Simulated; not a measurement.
# ZnHgO2: one candidate of a structure search, part 2 of 4

Aim: relax a trial structure of ZnHgO2 and see where it ends.

DFT PBE, scalar-relativistic, plane waves, PAW. The steps go on from the part before.

## Step 3: Coarse relaxation

input.yaml, as its differences from that of step 2:

```diff
@@ -23 +23,6 @@
   eigenvalues: true
+relax:
+  adjacent_minimum: "off"
+  f_tol: 0.04
+  max_steps: 70
+  cell: { stress_tol: 0.4 }
```

The run is started by

```
$ dft run input.yaml --threads 1 --pin off --max-ram 2048MiB --backend cpu --events-out ev --progress --plain --runs-dir out
```

Output:

```text
Warning: RAYON_NUM_THREADS=1 ignored (pool sized by the plan → 1); use --threads N
Engine: dft, x86_64-unknown-linux-gnu
Pseudopotentials: kind: paw
Pseudopotential: Zn, paw, valence charge 12, recommended cutoff 420 eV (normal), Zn.paw
Pseudopotential: Hg, paw, valence charge 20, recommended cutoff 420 eV (normal), Hg.paw
Pseudopotential: O, paw, valence charge 6, recommended cutoff 420 eV (normal), O.paw
Functional definition: PBE
  parameter kappa = 0.804
  parameter beta = 0.06672455060314922
  exchange = pbe_x(kappa = kappa, mu = beta*pi^2/3)
  correlation = pbe_c(beta = beta)
Crystal: 4 atoms, lattice volume = 54.178 Å³
Basis set: ecut = 420 eV, 1055 PW (Γ), exchange–correlation on 48×48×64 points (8 copies of the dense FFT grid, shifted against one another)
Bands: 27, of which v1, the nominal top of the filled ones, is band 22 counted from 1 (21 counted from 0)
Symmetry: 16 space group operations
Space group: P4/mmm (ITA 123), of the structure as read, at distance tolerance 3.8e-5 Å
k-points: 30 of 144
Non-local potential: Zn, projectors of the file, l = 0: 2, l = 1: 2, l = 2: 3, l = 3: 1
Non-local potential: Hg, projectors of the file, l = 0: 3, l = 1: 2, l = 2: 2, l = 3: 1
Non-local potential: O, projectors of the file, l = 0: 2, l = 1: 2, l = 2: 1
PAW form: soft (Blöchl's): semilocal exchange-correlation on the pseudo side does not see the compensation charge
PAW one-centre angular grid: Zn, 590 points (default); XC on 64 Gauss nodes
PAW one-centre angular grid: Hg, 590 points (default); XC on 64 Gauss nodes
PAW one-centre angular grid: O, 110 points (default); XC on 64 Gauss nodes
Initial density: superposition of atomic densities (neutral atoms: chi_scale 0, normalization atom), corrected by the library's trained network
Initial wavefunctions: pseudopotential atomic-orbital guess
Functional: x = pbe(κ = 0.804, μ = 0.2195149727645171), c = pbe(β = 0.06672455060314922)
SCF iter   1: F=—  HF=-18264.439438 eV  |F-HF|=—  |Δ(HF+E_count)|=         —  Δρ=2.73e-3  dr2=2.83e-3  ethr=1.77e-3  ⟨swp⟩=5.2  Hψ=3080  notcnv=0
preconditioner: auto → Kerker (q_TF=auto, 2.635 Å⁻¹)  [metal: Δε(μ)=0.057 eV  Ē_g=11.894 eV  σ=0.100 eV  W_gap=0.31  n_scr=18 (ndim 8)  ℏωp=30.3 eV  f_vac=0.000  D(μ)=1.26/eV (n_scr^D=6)]
SCF iter   2: F=—  HF=-18264.441260 eV  |F-HF|=—  |Δ(HF+E_count)|=   1.82e-3  Δρ=1.35e-3  dr2=8.66e-4  ethr=6.43e-6  ⟨swp⟩=2.4  Hψ=1497  notcnv=0
SCF iter   3: F=—  HF=-18264.441302 eV  |F-HF|=—  |Δ(HF+E_count)|=   4.20e-5  Δρ=5.15e-4  dr2=1.20e-4  ethr=1.97e-6  ⟨swp⟩=2.1  Hψ=1173  notcnv=0
SCF iter   4: F=—  HF=-18264.441261 eV  |F-HF|=—  |Δ(HF+E_count)|=   4.08e-5  Δρ=1.89e-4  dr2=3.19e-5  ethr=2.72e-7  ⟨swp⟩=2.0  Hψ=1157  notcnv=0
SCF iter   5: F=—  HF=-18264.441321 eV  |F-HF|=—  |Δ(HF+E_count)|=   5.96e-5  Δρ=8.56e-5  dr2=8.60e-6  ethr=7.26e-8  ⟨swp⟩=2.7  Hψ=1301  notcnv=0
SCF iter   6: F=—  HF=-18264.441319 eV  |F-HF|=—  |Δ(HF+E_count)|=   1.53e-6  Δρ=3.98e-5  dr2=1.42e-6  ethr=1.95e-8  ⟨swp⟩=2.0  Hψ=1192  notcnv=0
SCF iter   7: F=—  HF=-18264.441319 eV  |F-HF|=—  |Δ(HF+E_count)|=   2.30e-7  Δρ=1.27e-5  dr2=1.76e-7  ethr=3.23e-9  ⟨swp⟩=2.6  Hψ=1170  notcnv=0
SCF iter   8: F=-18264.441319 eV  HF=-18264.441319 eV  |F-HF|=8.24e-9  |Δ(HF+E_count)|=   3.90e-8  Δρ=3.88e-6  dr2=1.39e-8  ethr=2.27e-10  ⟨swp⟩=6.6  Hψ=3053  notcnv=0
SCF 1 converged in 8 iterations: F = -18264.441319 eV  dr2 = 1.39e-8
relax step   1: F+E_penalty+E_count = -18264.44131874 eV  Δ(F+E_penalty+E_count) = +0.000e0 eV  max|allowed force component| = 3.315e-28 eV/Å  Δτ_max = 0.0000 Å  P = -5.778 GPa  Ω = 54.178 Å³  (8 SCF iters, dr2 threshold 1.00e-7 eV, accepted)
Crystal: 4 atoms, lattice volume = 51.093 Å³
Basis set: ecut = 420 eV, 1015 PW (Γ), exchange–correlation on 48×48×64 points (8 copies of the dense FFT grid, shifted against one another)
Initial density: handed on by an earlier stage of this run
Initial wavefunctions: those handed on with the density
iter 1 solved again at ethr=2.17e-5 eV; its pass at ethr=3.10e-3 eV (dr2=9.53e-3 eV) is discarded
SCF iter   1: F=—  HF=-18264.499520 eV  |F-HF|=—  |Δ(HF+E_count)|=         —  Δρ=4.88e-3  dr2=9.29e-3  ethr=2.17e-5  ⟨swp⟩=1.1  Hψ=3878  notcnv=0
preconditioner: auto → Kerker (q_TF=auto, 2.661 Å⁻¹)  [metal: Δε(μ)=0.079 eV  Ē_g=12.313 eV  σ=0.100 eV  W_gap=0.42  n_scr=14 (ndim 8)  ℏωp=31.2 eV  f_vac=0.000  D(μ)=1.18/eV (n_scr^D=6)]
SCF iter   2: F=—  HF=-18264.497304 eV  |F-HF|=—  |Δ(HF+E_count)|=   2.22e-3  Δρ=2.29e-3  dr2=2.23e-3  ethr=2.11e-5  ⟨swp⟩=2.0  Hψ=1012  notcnv=0
SCF iter   3: F=—  HF=-18264.496792 eV  |F-HF|=—  |Δ(HF+E_count)|=   5.12e-4  Δρ=1.11e-3  dr2=6.11e-4  ethr=5.07e-6  ⟨swp⟩=2.1  Hψ=1238  notcnv=0
SCF iter   4: F=—  HF=-18264.496628 eV  |F-HF|=—  |Δ(HF+E_count)|=   1.63e-4  Δρ=4.44e-4  dr2=6.76e-5  ethr=1.39e-6  ⟨swp⟩=2.0  Hψ=1194  notcnv=0
SCF iter   5: F=—  HF=-18264.496701 eV  |F-HF|=—  |Δ(HF+E_count)|=   7.24e-5  Δρ=1.08e-4  dr2=4.11e-6  ethr=1.54e-7  ⟨swp⟩=2.0  Hψ=1171  notcnv=0
SCF iter   6: F=-18264.496704 eV  HF=-18264.496704 eV  |F-HF|=2.94e-7  |Δ(HF+E_count)|=   2.88e-6  Δρ=2.40e-5  dr2=1.74e-7  ethr=9.09e-10  ⟨swp⟩=3.0  Hψ=3404  notcnv=0
SCF 2 converged in 6 iterations: F = -18264.496704 eV  dr2 = 1.74e-7
relax step   2: F+E_penalty+E_count = -18264.49670394 eV  Δ(F+E_penalty+E_count) = -5.539e-2 eV  max|allowed force component| = 9.861e-30 eV/Å  Δτ_max = 0.0000 Å  P = +1.451 GPa  Ω = 51.093 Å³  energy of the carried Pulay correction = +9.569e-3 eV  (6 SCF iters, dr2 threshold 4.00e-7 eV, accepted)
Crystal: 4 atoms, lattice volume = 51.676 Å³
Basis set: ecut = 420 eV, 1023 PW (Γ), exchange–correlation on 48×48×64 points (8 copies of the dense FFT grid, shifted against one another)
iter 1 solved again at ethr=1.23e-6 eV; its pass at ethr=3.10e-3 eV (dr2=5.42e-4 eV) is discarded
SCF iter   1: F=—  HF=-18264.497611 eV  |F-HF|=—  |Δ(HF+E_count)|=         —  Δρ=1.01e-3  dr2=3.88e-4  ethr=1.23e-6  ⟨swp⟩=2.0  Hψ=3851  notcnv=0
preconditioner: auto → Kerker (q_TF=auto, 2.656 Å⁻¹)  [metal: Δε(μ)=0.077 eV  Ē_g=12.188 eV  σ=0.100 eV  W_gap=0.41  n_scr=14 (ndim 8)  ℏωp=31.0 eV  f_vac=0.000  D(μ)=1.18/eV (n_scr^D=6)]
SCF iter   2: F=—  HF=-18264.497554 eV  |F-HF|=—  |Δ(HF+E_count)|=   5.70e-5  Δρ=4.70e-4  dr2=9.45e-5  ethr=8.82e-7  ⟨swp⟩=2.0  Hψ=1042  notcnv=0
SCF iter   3: F=—  HF=-18264.497531 eV  |F-HF|=—  |Δ(HF+E_count)|=   2.27e-5  Δρ=2.28e-4  dr2=2.93e-5  ethr=2.15e-7  ⟨swp⟩=2.1  Hψ=1250  notcnv=0
SCF iter   4: F=—  HF=-18264.497523 eV  |F-HF|=—  |Δ(HF+E_count)|=   8.05e-6  Δρ=8.98e-5  dr2=3.74e-6  ethr=6.66e-8  ⟨swp⟩=2.1  Hψ=1202  notcnv=0
iter 5 did not close the SCF: its close was put off for the readings that it lacked (scf_convergence_deferred on its scf_iter line)
SCF iter   5: F=-18264.497524 eV  HF=-18264.497524 eV  |F-HF|=5.37e-8  |Δ(HF+E_count)|=   1.31e-6  Δρ=2.41e-5  dr2=3.09e-7  ethr=8.51e-9  ⟨swp⟩=2.0  Hψ=1148  notcnv=0
SCF iter   6: F=-18264.497524 eV  HF=-18264.497524 eV  |F-HF|=2.33e-8  |Δ(HF+E_count)|=   6.17e-8  Δρ=6.80e-6  dr2=4.51e-8  ethr=7.01e-10  ⟨swp⟩=2.8  Hψ=2964  notcnv=0
SCF 3 converged in 6 iterations: F = -18264.497524 eV  dr2 = 4.51e-8
relax step   3: F+E_penalty+E_count = -18264.49752435 eV  Δ(F+E_penalty+E_count) = -8.204e-4 eV  max|allowed force component| = 1.726e-30 eV/Å  Δτ_max = 0.0000 Å  P = -0.105 GPa  Ω = 51.676 Å³  energy of the carried Pulay correction = +7.715e-3 eV  (6 SCF iters, dr2 threshold 4.00e-7 eV, accepted)
Crystal: 4 atoms, lattice volume = 51.663 Å³
iter 1 solved again at ethr=2.92e-7 eV; its pass at ethr=3.10e-3 eV (dr2=1.28e-4 eV) is discarded
SCF iter   1: F=—  HF=-18264.497892 eV  |F-HF|=—  |Δ(HF+E_count)|=         —  Δρ=4.57e-4  dr2=9.18e-5  ethr=2.92e-7  ⟨swp⟩=2.0  Hψ=3718  notcnv=0
preconditioner: auto → Kerker (q_TF=auto, 2.656 Å⁻¹)  [metal: Δε(μ)=0.081 eV  Ē_g=12.197 eV  σ=0.100 eV  W_gap=0.42  n_scr=14 (ndim 8)  ℏωp=31.0 eV  f_vac=0.000  D(μ)=1.12/eV (n_scr^D=6)]
SCF iter   2: F=—  HF=-18264.497908 eV  |F-HF|=—  |Δ(HF+E_count)|=   1.57e-5  Δρ=2.06e-4  dr2=2.81e-5  ethr=2.09e-7  ⟨swp⟩=1.0  Hψ=810  notcnv=0
SCF iter   3: F=—  HF=-18264.497902 eV  |F-HF|=—  |Δ(HF+E_count)|=   5.64e-6  Δρ=3.84e-5  dr2=2.60e-6  ethr=6.38e-8  ⟨swp⟩=1.0  Hψ=810  notcnv=0
SCF iter   4: F=—  HF=-18264.497901 eV  |F-HF|=—  |Δ(HF+E_count)|=   5.41e-7  Δρ=2.82e-5  dr2=4.73e-7  ethr=5.92e-9  ⟨swp⟩=2.1  Hψ=1115  notcnv=0
iter 5 did not close the SCF: its close was put off for the readings that it lacked (scf_convergence_deferred on its scf_iter line)
SCF iter   5: F=-18264.497901 eV  HF=-18264.497901 eV  |F-HF|=1.04e-7  |Δ(HF+E_count)|=   2.11e-7  Δρ=1.38e-5  dr2=1.07e-7  ethr=1.07e-9  ⟨swp⟩=2.0  Hψ=1257  notcnv=0
SCF iter   6: F=-18264.497901 eV  HF=-18264.497901 eV  |F-HF|=1.10e-8  |Δ(HF+E_count)|=   4.27e-8  Δρ=5.10e-6  dr2=2.18e-8  ethr=2.43e-10  ⟨swp⟩=2.4  Hψ=2740  notcnv=0
SCF 4 converged in 6 iterations: F = -18264.497901 eV  dr2 = 2.18e-8
relax step   4: F+E_penalty+E_count = -18264.49790118 eV  Δ(F+E_penalty+E_count) = -3.768e-4 eV  max|allowed force component| = 3.865e-29 eV/Å  Δτ_max = 0.0000 Å  P = -0.070 GPa  Ω = 51.663 Å³  energy of the carried Pulay correction = +7.753e-3 eV  (6 SCF iters, dr2 threshold 4.00e-7 eV, accepted)
Crystal: 4 atoms, lattice volume = 51.468 Å³
Basis set: ecut = 420 eV, 1011 PW (Γ), exchange–correlation on 48×48×64 points (8 copies of the dense FFT grid, shifted against one another)
iter 1 solved again at ethr=6.76e-5 eV; its pass at ethr=3.10e-3 eV (dr2=2.98e-2 eV) is discarded
SCF iter   1: F=—  HF=-18264.498295 eV  |F-HF|=—  |Δ(HF+E_count)|=         —  Δρ=9.96e-3  dr2=2.90e-2  ethr=6.76e-5  ⟨swp⟩=2.0  Hψ=5269  notcnv=0
preconditioner: auto → Resta (q_TF=auto, 2.658 Å⁻¹)  ε∞=7.4  [insulator: Δε(μ)=0.248 eV  Ē_g=12.243 eV  σ=0.100 eV  W_gap=0.63  n_scr=18 (ndim 8)  ℏωp=31.1 eV  f_vac=0.000  D(μ)=0.61/eV (n_scr^D=2)  ε∞_Penn≈7.4]
SCF iter   2: F=—  HF=-18264.492711 eV  |F-HF|=—  |Δ(HF+E_count)|=   5.58e-3  Δρ=5.02e-3  dr2=9.53e-3  ethr=6.58e-5  ⟨swp⟩=1.0  Hψ=811  notcnv=0
SCF iter   3: F=—  HF=-18264.490245 eV  |F-HF|=—  |Δ(HF+E_count)|=   2.47e-3  Δρ=7.81e-4  dr2=3.54e-4  ethr=2.17e-5  ⟨swp⟩=2.3  Hψ=1363  notcnv=0
SCF iter   4: F=—  HF=-18264.490151 eV  |F-HF|=—  |Δ(HF+E_count)|=   9.45e-5  Δρ=5.15e-4  dr2=1.03e-4  ethr=8.04e-7  ⟨swp⟩=2.0  Hψ=1382  notcnv=0
SCF iter   5: F=—  HF=-18264.490118 eV  |F-HF|=—  |Δ(HF+E_count)|=   3.33e-5  Δρ=1.92e-4  dr2=1.97e-5  ethr=2.35e-7  ⟨swp⟩=2.3  Hψ=1415  notcnv=0
SCF iter   6: F=—  HF=-18264.490113 eV  |F-HF|=—  |Δ(HF+E_count)|=   4.21e-6  Δρ=8.91e-5  dr2=2.86e-6  ethr=4.47e-8  ⟨swp⟩=2.0  Hψ=1340  notcnv=0
SCF iter   7: F=—  HF=-18264.490112 eV  |F-HF|=—  |Δ(HF+E_count)|=   8.68e-7  Δρ=2.80e-5  dr2=4.59e-7  ethr=6.49e-9  ⟨swp⟩=2.1  Hψ=1292  notcnv=0
SCF iter   8: F=-18264.490112 eV  HF=-18264.490112 eV  |F-HF|=1.17e-8  |Δ(HF+E_count)|=   4.66e-8  Δρ=6.50e-6  dr2=1.69e-8  ethr=9.09e-10  ⟨swp⟩=6.6  Hψ=4036  notcnv=0
SCF 5 converged in 8 iterations: F = -18264.490112 eV  dr2 = 1.69e-8
relax step   5: F+E_penalty+E_count = -18264.49011242 eV  Δ(F+E_penalty+E_count) = +7.789e-3 eV  max|allowed force component| = 2.958e-31 eV/Å  Δτ_max = 0.0000 Å  P = +1.424 GPa  Ω = 51.468 Å³  energy of the carried Pulay correction = +8.270e-3 eV  (8 SCF iters, dr2 threshold 4.00e-7 eV, rejected (line search))
Crystal: 4 atoms, lattice volume = 51.725 Å³
iter 1 solved again at ethr=1.78e-5 eV; its pass at ethr=3.10e-3 eV (dr2=7.85e-3 eV) is discarded
SCF iter   1: F=—  HF=-18264.502292 eV  |F-HF|=—  |Δ(HF+E_count)|=         —  Δρ=4.91e-3  dr2=7.46e-3  ethr=1.78e-5  ⟨swp⟩=2.0  Hψ=4586  notcnv=0
preconditioner: auto → Resta (q_TF=auto, 2.656 Å⁻¹)  ε∞=7.5  [insulator: Δε(μ)=0.128 eV  Ē_g=12.187 eV  σ=0.100 eV  W_gap=0.54  n_scr=18 (ndim 8)  ℏωp=31.0 eV  f_vac=0.000  D(μ)=0.69/eV (n_scr^D=2)  ε∞_Penn≈7.5]
SCF iter   2: F=—  HF=-18264.500862 eV  |F-HF|=—  |Δ(HF+E_count)|=   1.43e-3  Δρ=2.42e-3  dr2=2.30e-3  ethr=1.70e-5  ⟨swp⟩=1.0  Hψ=810  notcnv=0
SCF iter   3: F=—  HF=-18264.500276 eV  |F-HF|=—  |Δ(HF+E_count)|=   5.86e-4  Δρ=3.47e-4  dr2=9.33e-5  ethr=5.23e-6  ⟨swp⟩=2.4  Hψ=1352  notcnv=0
SCF iter   4: F=—  HF=-18264.500238 eV  |F-HF|=—  |Δ(HF+E_count)|=   3.80e-5  Δρ=1.84e-4  dr2=1.51e-5  ethr=2.12e-7  ⟨swp⟩=2.0  Hψ=1366  notcnv=0
SCF iter   5: F=—  HF=-18264.500226 eV  |F-HF|=—  |Δ(HF+E_count)|=   1.16e-5  Δρ=8.29e-5  dr2=2.60e-6  ethr=3.43e-8  ⟨swp⟩=2.0  Hψ=1376  notcnv=0
SCF iter   6: F=—  HF=-18264.500226 eV  |F-HF|=—  |Δ(HF+E_count)|=   4.99e-7  Δρ=4.17e-5  dr2=5.82e-7  ethr=5.91e-9  ⟨swp⟩=2.7  Hψ=1369  notcnv=0
SCF iter   7: F=—  HF=-18264.500225 eV  |F-HF|=—  |Δ(HF+E_count)|=   2.49e-7  Δρ=9.50e-6  dr2=5.91e-8  ethr=1.32e-9  ⟨swp⟩=2.0  Hψ=1301  notcnv=0
SCF iter   8: F=-18264.500225 eV  HF=-18264.500225 eV  |F-HF|=5.24e-10  |Δ(HF+E_count)|=    0.00e0  Δρ=1.91e-6  dr2=1.60e-9  ethr=5.82e-12  ⟨swp⟩=3.8  Hψ=3736  notcnv=0
SCF 6 converged in 8 iterations: F = -18264.500225 eV  dr2 = 1.60e-9
relax step   6: F+E_penalty+E_count = -18264.50022545 eV  Δ(F+E_penalty+E_count) = -2.324e-3 eV  max|allowed force component| = 1.569e-28 eV/Å  Δτ_max = 0.0000 Å  P = +0.029 GPa  Ω = 51.725 Å³  energy of the carried Pulay correction = +7.504e-3 eV  (8 SCF iters, accepted)
Initial wavefunctions: pseudopotential atomic-orbital guess (no wavefunctions were taken with the density)
iter 1 solved again at ethr=8.41e-8 eV; its pass at ethr=3.10e-3 eV (dr2=3.70e-5 eV) is discarded
SCF iter   1: F=—  HF=-18264.494976 eV  |F-HF|=—  |Δ(HF+E_count)|=         —  Δρ=3.01e-4  dr2=7.16e-6  ethr=8.41e-8  ⟨swp⟩=3.0  Hψ=5224  notcnv=0
preconditioner: auto → Resta (q_TF=auto, 2.656 Å⁻¹)  ε∞=7.5  [insulator: Δε(μ)=0.148 eV  Ē_g=12.189 eV  σ=0.100 eV  W_gap=0.57  n_scr=18 (ndim 8)  ℏωp=31.0 eV  f_vac=0.000  D(μ)=0.66/eV (n_scr^D=2)  ε∞_Penn≈7.5]
SCF iter   2: F=—  HF=-18264.494980 eV  |F-HF|=—  |Δ(HF+E_count)|=   3.85e-6  Δρ=1.75e-4  dr2=3.73e-6  ethr=1.63e-8  ⟨swp⟩=2.0  Hψ=1349  notcnv=0
SCF iter   3: F=—  HF=-18264.494974 eV  |F-HF|=—  |Δ(HF+E_count)|=   5.96e-6  Δρ=4.71e-5  dr2=1.78e-7  ethr=8.47e-9  ⟨swp⟩=2.0  Hψ=1228  notcnv=0
SCF iter   4: F=—  HF=-18264.494974 eV  |F-HF|=—  |Δ(HF+E_count)|=   1.17e-7  Δρ=1.12e-5  dr2=4.53e-8  ethr=4.05e-10  ⟨swp⟩=2.0  Hψ=1351  notcnv=0
iter 5 did not close the SCF: its close was put off for the readings that it lacked (scf_convergence_deferred on its scf_iter line)
SCF iter   5: F=-18264.494974 eV  HF=-18264.494974 eV  |F-HF|=2.14e-9  |Δ(HF+E_count)|=   2.01e-9  Δρ=2.38e-6  dr2=1.13e-9  ethr=1.03e-10  ⟨swp⟩=2.0  Hψ=1228  notcnv=0
SCF iter   6: F=-18264.494974 eV  HF=-18264.494974 eV  |F-HF|=4.37e-11  |Δ(HF+E_count)|=   3.01e-9  Δρ=6.61e-7  dr2=8.44e-11  ethr=2.56e-12  ⟨swp⟩=2.2  Hψ=2858  notcnv=0
SCF 7 converged in 6 iterations: F = -18264.494974 eV  dr2 = 8.44e-11
relax step   7: F+E_penalty+E_count = -18264.49497427 eV  Δ(F+E_penalty+E_count) = +5.251e-3 eV  max|allowed force component| = 1.577e-28 eV/Å  Δτ_max = 0.0000 Å  P = -0.120 GPa  Ω = 51.725 Å³  stress off target by 1.96e-1 GPa  SCF on the basis re-selected at this cell (its energy is not comparable with the rows above)  (6 SCF iters)
basis re-selected at this cell: Δ(F+E_penalty+E_count) = +5.251e-3 eV, ΔP = -0.150 GPa vs the last step (what re-selecting the basis moved, of the pressure what is left beyond the Pulay correction that the steps carried, after the strain that the cell walked since its last selection, with what the two solves' SCF thresholds leave and, on support functions, any second-order correction that the steps lacked; it is no measure of the basis error at this ecutwfc). This SCF's stress stands 1.96e-1 GPa from its target on what of the cell is left free (relax.cell.stress_tol is 4.00e-1 GPa) and its largest allowed force component is 1.58e-28 eV/Å (relax.f_tol is 4.00e-2 eV/Å): within both
SCF converged after 6 iterations
Free energy (F): -18264.494974 eV
Harris-Foulkes:  -18264.494974 eV  (|F-HF|=4.37e-11)
Internal energy: -18264.491658 eV  (E = F + TS)
E sigma→0 (E₀):  -18264.493316 eV
Entropy (-TS):   -0.003316 eV (-0.829 meV/atom)
Fermi energy:    11.649659 eV
--- Per-component energies (eV) ---
  E_band       = -322.641912
  E_kinetic    = 1078.789220
  E_local      = -4582.158141  (includes V_loc(G=0)·N_el)
  E_nonlocal   = 792.458807
  E_hartree    = 1902.452437
  E_xc         = -501.248486
  E_vxc        = -497.604838  (∫ρ·V_xc dr)
  E_paw        = -12094.212438  (= ΣΔE_a)
  E_vpaw       = -919.037048  (= ΣTr[D̂ρ^β])
  E_aug_tail   = 0.005293  (compensation charges beyond the density's cutoff)
  E_ewald      = -4860.578351
  E_smearing   = -0.003316  (= −TS)
  E_closure    = 0.000000  (closes the sum)
  Σ components = -18264.494974   (vs F -18264.494974, Δ=0.00e0)
--- Forces (eV/Å), atoms counted from 1 ---
  atom   1  Zn     0.00000000     0.00000000     0.00000000
  atom   2  Hg    -0.00000000    -0.00000000    -0.00000000
  atom   3  O      0.00000000     0.00000000     0.00000000
  atom   4  O     -0.00000000    -0.00000000    -0.00000000
  max |Σ_I F_I| component: 2.78e-28 eV/Å
--- Stress (GPa, compression-positive) ---
       -0.196219       0.000000      -0.000000
        0.000000      -0.196219       0.000000
       -0.000000       0.000000       0.031568
  P = ⅓ Tr σ = -0.1203 GPa (-1.203 kbar)
--- Band table (eV; the first three rows and the last of 30) ---
  k-point 0: bands = ["-101.9687", "-50.5164", "-50.4784", "-50.4784", "-6.8690", "-6.0753", "4.9144", "5.2123", "5.2123", "5.3101", "5.3702", "5.4022", "6.1526", "6.1526", "6.2358", "6.2616", "6.5722", "8.1873", "8.1873", "9.0215", "9.2784", "9.2784", "9.4055", "12.9084", "19.3200", "21.4772", "22.7775"]
  k-point 1: bands = ["-101.9687", "-50.5164", "-50.4784", "-50.4784", "-6.7052", "-6.1333", "4.8344", "4.9755", "5.0925", "5.2208", "5.2208", "5.3093", "5.3189", "5.9113", "5.9113", "6.2263", "7.2792", "7.9920", "8.5294", "8.5294", "9.3012", "9.3012", "11.7788", "13.7643", "19.2355", "21.4308", "22.7317"]
  k-point 2: bands = ["-101.9687", "-50.5165", "-50.4784", "-50.4784", "-6.4082", "-6.3217", "4.1196", "4.7374", "5.0812", "5.2037", "5.2442", "5.2442", "5.3279", "5.6983", "5.6983", "6.2166", "7.2326", "8.0192", "8.8567", "8.8567", "9.2981", "9.2981", "13.6196", "14.2802", "20.3337", "21.3800", "21.5875"]
  k-point 29: bands = ["-101.9684", "-50.5151", "-50.4878", "-50.4878", "-6.0728", "-5.9481", "4.3863", "4.8568", "4.9478", "4.9478", "5.0312", "5.0312", "5.4262", "5.4664", "6.6320", "6.7247", "7.6055", "7.6055", "8.0104", "8.3287", "8.3287", "9.1715", "15.2442", "15.7344", "19.1941", "19.1941", "19.2622"]
--- Relaxed structure (6 steps of the walk, 5 accepted, 1 SCFs on fresh bases) ---
  F+E_penalty+E_count = -18264.49497427 eV   max|allowed force component| = 1.577e-28 eV/Å   (the final SCF, on the basis selected at the relaxed cell)
  cell:  # Å, volume = 51.7252 Å³
    - [3.37033554521345, -2.1460922976588573e-35, 0.0]
    - [-2.1460922976588573e-35, 3.37033554521345, 0.0]
    - [0.0, 0.0, 4.553606518197611]
  atoms:
    - { symbol: Zn, position: [1.570347505465397e-33, -2.857559638371736e-35, 0.0] }
    - { symbol: Hg, position: [0.49999999999999994, 0.49999999999999994, 0.5] }
    - { symbol: O, position: [6.555938776190219e-34, -2.846408186124432e-35, 0.5] }
    - { symbol: O, position: [0.49999999999999994, 0.49999999999999994, 0.0] }
```

Wall time 18 s (1 thread of Intel Xeon Platinum 8375C at 2.90GHz (Ice Lake), shared host); peak memory 0.41 GiB.

The steps of the relaxation:

| step | E - E(step 1) (eV/cell) | largest force component (eV/Å) | pressure (GPa) | volume (Å³) |
| --- | --- | --- | --- | --- |
| 1 | 0.0000 | 0.0000 | -5.78 | 54.18 |
| 2 | -0.0554 | 0.0000 | 1.45 | 51.09 |
| 3 | -0.0562 | 0.0000 | -0.11 | 51.68 |
| 4 | -0.0566 | 0.0000 | -0.07 | 51.66 |
| 5 | -0.0488 | 0.0000 | 1.42 | 51.47 |
| 6 | -0.0589 | 0.0000 | 0.03 | 51.73 |
| 7 | -0.0537 | 0.0000 | -0.12 | 51.73 |

Step 1 is the start. Step 7 repeats the geometry before it on a plane-wave basis chosen anew for that cell, so its energy need not be comparable with the rows above. Step 5 was tried and not accepted.

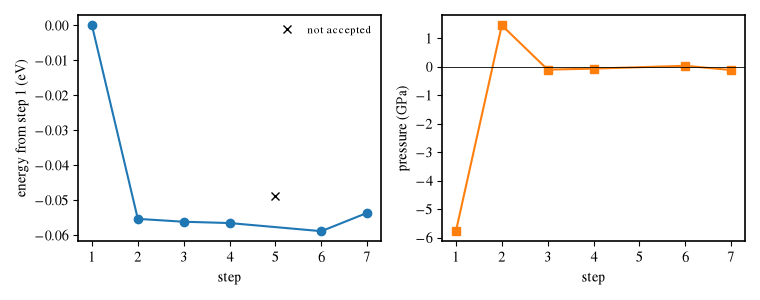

Energy and pressure along the relaxation.

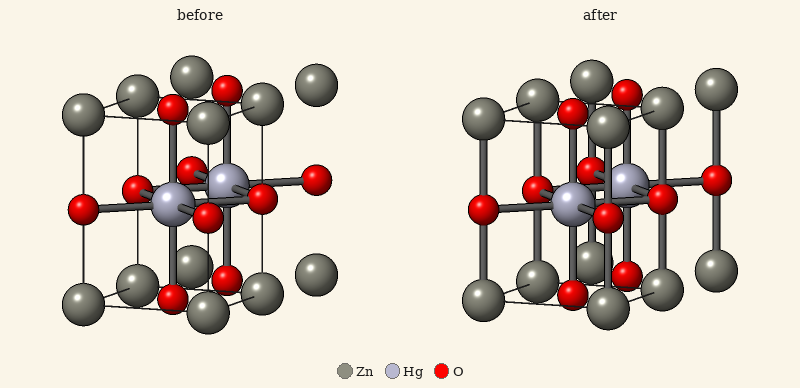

Before and after, at one scale.

|  | before | after | change |
| --- | --- | --- | --- |
| a (Å) | 3.373 | 3.370 | -0.1 % |
| b (Å) | 3.373 | 3.370 | -0.1 % |
| c (Å) | 4.762 | 4.554 | -4.4 % |
| volume (Å³/atom) | 13.54 | 12.93 | -4.5 % |
| shortest distance (Å) | 2.381 | 2.277 | -4.4 % |
| space group (0.01 Å) | P4/mmm | P4/mmm | same |

Forces and stress were held to the start's 16 operations: a distortion of lower symmetry was not tested.

(Part 2 of 4 ends here.)
